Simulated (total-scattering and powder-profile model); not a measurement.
# Peak widths in the powder pattern of Cs₂Co₃S₄: size and strain

Cs₂Co₃S₄, orthorhombic, space group Ibam (No. 72), a = 5.712 Å, b = 11.231 Å and c = 13.879 Å. The lines were simulated for Cu Kα₁ radiation with everything equal but the crystallites: large ones, ones of 50 nm and 5 nm, and ones with a microstrain of 0.1 %. The left panel shows the shape that the simulation gives one line, without its neighbours; the right one shows the widths of all lines.

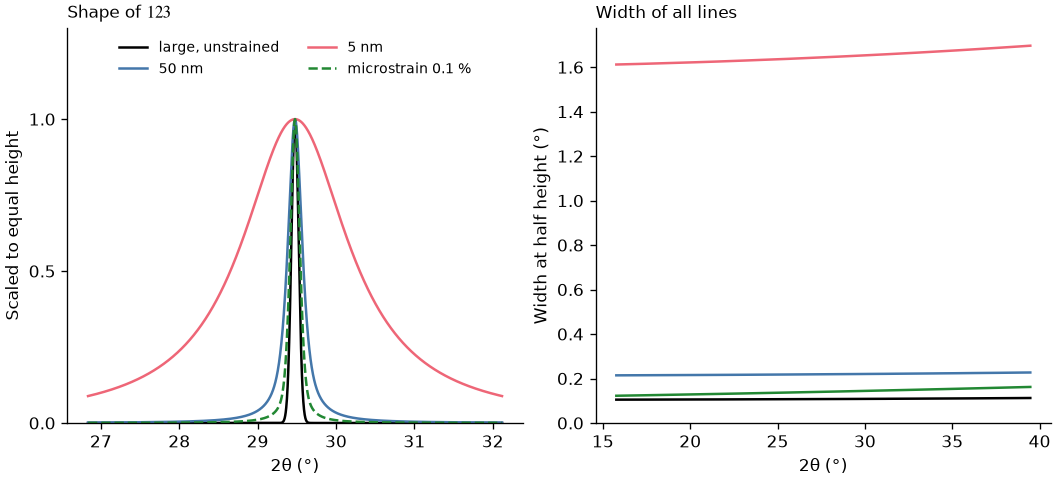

(123) at 29.5° is 0.108° wide for large, unstrained crystallites, which is the instrument's share, and 1.651° for crystallites of 5 nm. Scherrer's formula D = 0.9λ/(β cos θ), with the difference of 1.543° as β, gives 5.3 nm, close to the 5 nm put in. Microstrain, a spread of the lattice constants, broadens lines by 4ε tan θ and so acts most at high angles (0.122° to 0.162° wide over this range at 0.1 %), while the size broadens them by 1/cos θ, nearly evenly at low angles. That difference tells the two apart.
